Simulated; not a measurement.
# Li_i (void) in MgO (Fm-3m), charge +1, part 2 of 2

One charge state (+1) of a interstitial in MgO (Fm-3m), run in a cell of 54 host atoms with 1 Li put in.

Plane-wave PAW DFT, r2SCAN; relaxation and single points of a defect supercell at fixed charge in a uniform background.

So far: The starting structure; Relaxation, r2SCAN.

### 3. Single point

Level of this step: plane-wave PAW DFT, r2SCAN; single point of a charged defect supercell on the structure relaxed with r2SCAN; PAW set soft_1.

Defect states can disperse in a cell of this size, so the energy is taken again at a 2×2×2 shifted mesh, on the relaxed structure. This run also reports how far each state near the gap is spread.

The sampling is now a 2×2×2 shifted mesh.

qp1.point/input.yaml reads:

```yaml
crystal:
  checkpoint: "../qp1.relax.run"
  host: checkpoint
total_charge: 1
basis:
  ecutwfc: 500
  xc_grid: 2
hamiltonian:
  xc: r2scan
  pseudopotentials: { kind: paw, paw: { folder: soft_1 } }
kpoints:
  mp_grid: { grid: [2, 2, 2], shift: [0.5, 0.5, 0.5] }
scf:
  occupations: { method: fermi_dirac, width: 0.01 }
  max_iter: 100
output:
  forces: true
  eigenvalues: true
  charged_corrections:
    epsilon: 3.24
    static_epsilon: 10.37
    defect_position: [0.25, 0.25, 0.916667]
  eigenstates: { localisation: true }
  populations: true
  band_densities: [{ bands: [v1, v1] }, { bands: [c1, c1] }]
  write_density: true
  write_potential: true
  volumetric_format: npy
  elf: true
checkpoint:
  read: "../qp1.relax.run"
  write: "../qp1.point.run"
  compress: false
  write_wavefunctions: false
  write_every: 100000
```

Command:

```
dft run input.yaml --threads 4 --pin off --max-ram 7536MiB --backend cpu --events-out ev --progress --plain --runs-dir out
```

Numbers of over 12 decimals in the logs are rounded to 6 here.

What it wrote:

```text
[...]
crystal.checkpoint: the structure is that of <dir>, a `relax` run, at its step 4: its result, under r2scan at a charge of 1 e; 55 atoms read, 0 with a starting moment; crystal.structure_sha256 for this input is
[...]
Crystal: 55 atoms, lattice volume = 502.776 Å³
Basis set: ecut = 500 eV, 12675 PW (Γ), exchange–correlation on 144×144×144 points (8 copies of the dense FFT grid, shifted against one another)
Bands: 272, of which v1, the nominal top of the filled ones, is band 217 counted from 1 (216 counted from 0)
Symmetry: 1 space group operations
[...]
k-points: 4 of 8 (time reversal used)
[...]
Stability of the state it starts from, as read at its close in the unpolarized treatment: not read negative (Ritz values of 1 − χ₀K, real part plus size of imaginary part, from 0.98 to 1.2, by its mixing steps under no symmetry)
[...]
SCF iter   6: F=-67668.261601 eV  HF=-67668.261601 eV  |F-HF|=2.23e-8  |Δ(HF+E_count)|=   2.26e-7  Δρ=4.71e-6  dr2=5.40e-8  dr2_τ=9.14e-9  ethr=2.30e-11  ⟨swp⟩=8.8  Hψ=6900  notcnv=0
SCF 1 converged in 6 iterations: F = -67668.261601 eV  dr2 = 5.40e-8
[...]
SCF converged after 6 iterations
Free energy (F): -67668.261601 eV
[...]
Internal energy: -67668.261601 eV  (E = F + TS)
E sigma→0 (E₀):  -67668.261601 eV
Fermi energy:    10.821427 eV
[...]
--- Forces (eV/Å), atoms counted from 1 ---
  atom   1  Mg     0.01624071     0.01113841     0.00120223
  atom   2  O      0.02180010     0.02311559    -0.00045147
  [... 3 atoms left out ...]
  atom   6  O     -0.00968189    -0.00941650    -0.01210920
  atom   7  Mg    -0.00446306     0.00988012     0.00179981
  [... 4 atoms left out ...]
  atom  12  O      0.01510963     0.00127684     0.01997621
  atom  13  Mg     0.00399244     0.00784788    -0.01407129
  [... 5 atoms left out ...]
  atom  19  Mg    -0.00416519     0.00199102    -0.00666765
  [... 4 atoms left out ...]
  atom  24  O     -0.00606287     0.01875215     0.02205789
  atom  25  Mg    -0.00062030    -0.01251864    -0.00481695
  [... 3 atoms left out ...]
  atom  29  Mg     0.00240133    -0.00042877     0.00730441
  [... 25 atoms left out ...]
  atom  55  Li    -0.02027416    -0.00860994    -0.01335630
  max |Σ_I F_I| component: 3.26e-2 eV/Å
--- Charged-cell corrections in eV (Makov–Payne, q = +1.000 e, ε = 3.240 of the electrons, 10.370 with the ions) ---
[...]
E_corr1          = +0.807157  (monopole, q²α_M/2εL)
  F Makov-Payne    = n/a  (the rows are of the electrons' constant alone; dft place-levels tells what screens the charge)
[...]
--- Band table (eV) ---
[...]
[... further k-points left out ...]
--- Löwdin populations: 55 sites ---
  site symbol       q [e]
     0     Mg      8.4320
     1      O      7.4049
  [... 3 atoms left out ...]
     5      O      7.4049
     6     Mg      8.4349
  [... 4 atoms left out ...]
    11      O      7.4050
    12     Mg      8.4320
  [... 5 atoms left out ...]
    18     Mg      8.4349
  [... 4 atoms left out ...]
    23      O      7.4049
    24     Mg      8.4351
  [... 3 atoms left out ...]
    28     Mg      8.4349
  [... 25 atoms left out ...]
    54     Li      2.2633
  spilling = 0.008607 (of n_electrons = 434.000000)
--- Band densities, each state counted as filled ---
  window                                       electrons  max residual (eV)  cut levels
  bands: [v1, v1]                               2.000000             2.1e-9           1
  bands: [c1, c1]                               2.000000             9.1e-5           0
```

Run time: 48 s. Hardware: 4 threads of Arm Neoverse V2, shared host; peak memory 3.4 GiB.

The column dr2 measures how far the density is from self-consistency, as an energy; F and HF (Harris–Foulkes) agree once it is small.

Under r2SCAN at a 2×2×2 shifted mesh the largest force component on this structure is 0.02 eV/Å.

States next to the filling edge at the first k-point, on the run's own zero (eigenstates.tsv). The participation number counts the atoms that a state is spread over, of 55; bands count from 0.

```csv
spin,band,energy (eV),occupation,participation,largest share on,share
both,211,7.247,2.00,23.2,O54,0.08
both,212,7.330,2.00,22.9,O52,0.11
both,213,7.419,2.00,28.7,O26,0.06
both,214,7.419,2.00,28.7,O26,0.06
both,215,7.714,2.00,28.3,O46,0.06
both,216,7.714,2.00,28.3,O34,0.06
both,217,13.922,0.00,54.4,O26,0.02
both,218,15.824,0.00,53.9,O6,0.02
both,219,16.524,0.00,48.9,O24,0.04
both,220,16.525,0.00,49.0,O12,0.05
both,221,16.541,0.00,48.0,O6,0.06
```

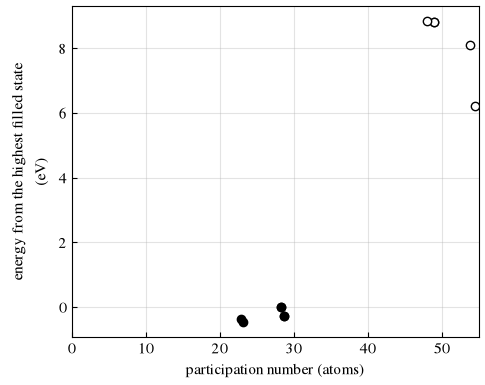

States next to the filling edge at the first k-point: energy against spread. Filled marks are occupied, open marks empty.

Under r2SCAN at the first k-point of a 2×2×2 shifted mesh, the highest filled state is spread over 28 of 55 atoms, and the lowest empty one, 6.21 eV above it, is spread over 54 of 55 atoms.

Valence electrons by atom (Löwdin), nearest atoms first, with the excess over far atoms of the same element, which can also hold differences between inequivalent host sites (the log counts sites from 0):

```csv
atom,distance from the centre (Å),electrons,excess
Li55,0.00,2.263,-
O12,1.78,7.405,-0.016
O2,1.78,7.405,-0.016
O24,1.78,7.405,-0.016
O6,1.78,7.405,-0.016
Mg7,2.04,8.435,0.002
Mg25,2.04,8.435,0.002
Mg29,2.05,8.435,0.002
```

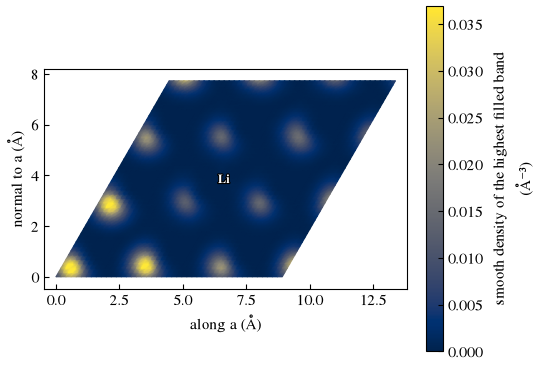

Smooth density of the highest filled band in the ac plane at fractional y = 0.250, through the centre, with atoms of Li within 0.45 Å of it.

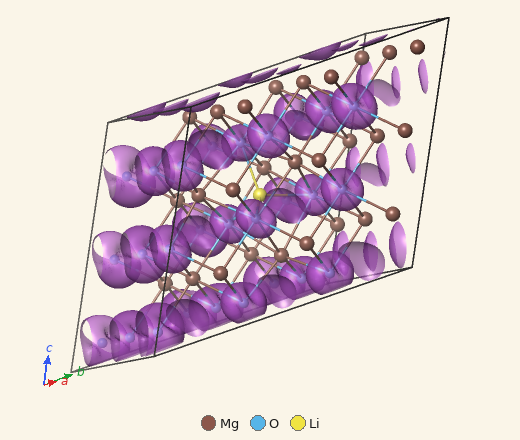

Surface of smooth density of the highest filled band = 0.01 Å⁻³, which holds about 70 % of the integral of its size. Bonds to atoms that aren't drawn are left out.

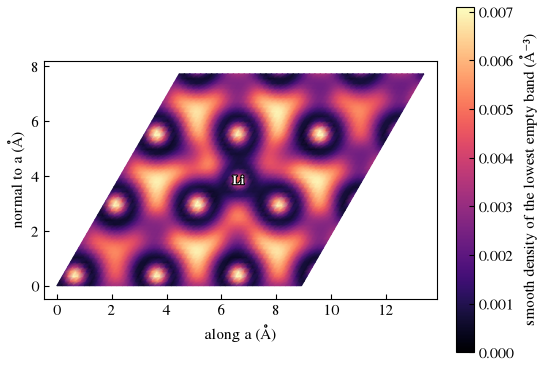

Smooth density of the lowest empty band in the ac plane at fractional y = 0.250, through the centre, with atoms of Li within 0.45 Å of it.

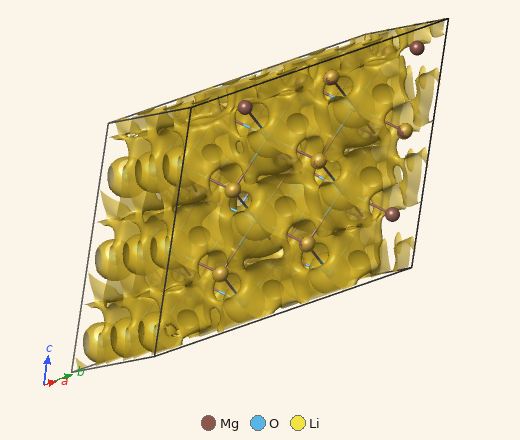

Surface of smooth density of the lowest empty band = 0.0036 Å⁻³, which holds about 70 % of the integral of its size. Bonds to atoms that aren't drawn are left out.

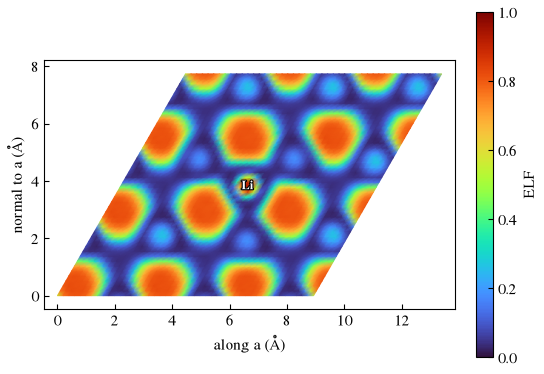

ELF in the ac plane at fractional y = 0.250, through the centre, with atoms of Li within 0.45 Å of it. It is the smooth field of the valence electrons, not physical close to the nuclei.

From the caveats of place-levels on the r2SCAN run of this state at a 2×2×2 shifted mesh, each cut to its opening words:

- charge +1: it parts from the run at its places by a charge that spreads by about 3 Å along one vector (1.3 Å or more is wide), by its potential at epsilon 3.24, taken for [...]
- charge +1: its alignment with the host at atomic sites is doubtful: the mean over the far sites moves by -0.0664 eV from their farther parts to their nearer, more than [...]

### 4. What came out

| Item | Value |
| --- | --- |
| charge | +1 |
| total moment | none, the run has no spin polarisation |
| energy gained in the first finished relaxation of this state as set up | 3.57 eV, from the start as set up |
| largest displacement from the places given at the start | 0.23 Å |
| neighbours of Li55 | O 1.78, O 1.78, O 1.78, O 1.78, Mg 2.04, Mg 2.05, Mg 2.05, Mg 2.05 Å |
| highest filled state at the first k-point | spread over 28 of 55 atoms |
| lowest empty state at the first k-point | 6.21 eV above it, spread over 54 of 55 atoms |

At charge +1 the cell relaxes by 3.57 eV from its start (a figure that depends in part on that start) in its first finished relaxation; after the last one (r2SCAN) atoms stand up to 0.23 Å from the places given at the start; at the first k-point the highest filled state is spread over 28 of 55 atoms and the lowest empty one lies 6.21 eV above it. place-levels (r2SCAN) holds charge +1 at 0 μB, and puts (+1/0) at 5.72 eV (with band filling) above the valence top, with a gap of 5.68 eV. The energy fell by 3.573 eV from the randomly displaced start; against the sites as typed, Mg25 ends farthest off, by 0.23 Å, once the mean shift is taken out. Against a neutral run at the same places, place-levels reads the difference in charge as wide (3.01 Å where it is widest against the cell, wide from 1.26 Å); the carrier so read can be that of either run. Limits: the images are only 8.9 Å apart; r2SCAN makes the gap too small and tends to spread out bound carriers.

[Logs are printed without paths, hosts, clocks, repeated set-up lines and the standing remarks that a program may print on its own settings, such as how far it seeks lower states.]

[Hosts, paths, dates, database ids (printed as entryN), source tags and the programs' standing remarks are cut or masked in the printed files.]

[A defect's name tells the site on which it was built; relaxed atoms can leave that site.]

[For some hosts the program warned that the k-mesh of the response run may be too coarse for force constants and the static dielectric constant; such warnings are not shown here.]
